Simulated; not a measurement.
# Electron bands of La₂O₃

La₂O₃ in the trigonal space group P3̄m1, a = 3.931 Å and c = 6.112 Å. The bands below were computed with LDA and spin–orbit coupling (a plane-wave cutoff of 420 eV and 6 × 6 × 4 k-points). Dots are the computed points. Zero is the top of the valence band.

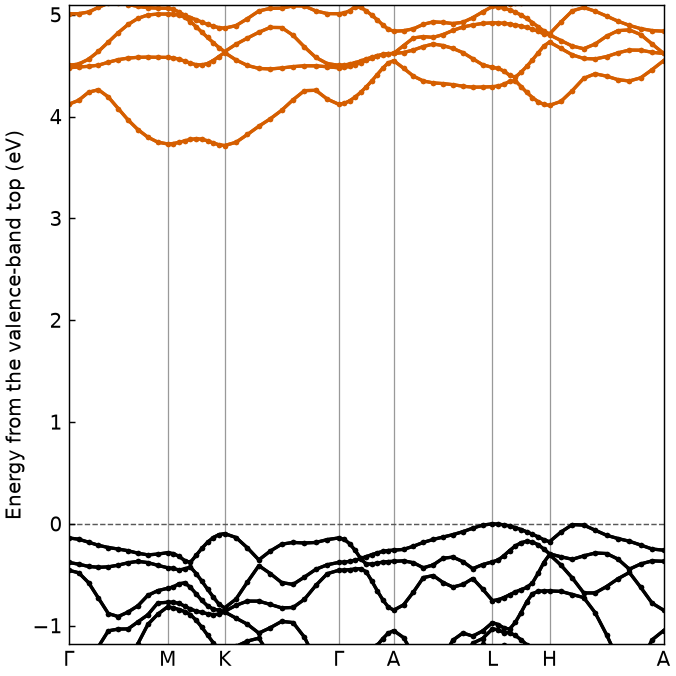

On the lines shown, the highest filled state is at L, the lowest empty one at K. The gap between them is 3.72 eV and indirect; the smallest vertical gap is 3.81 eV, at K. Another maximum, between H and A (about 20 % of the way from H), lies only 7 meV lower. LDA as a rule gives too small a gap, so the measured one is probably larger.

Cost of the run (SCF and bands, LDA, spin-orbit, La2O3, 5 atoms, k-mesh 6×6×4, cutoff 420 eV): 25 s of wall time on 4 threads of Arm Neoverse V1, shared host.
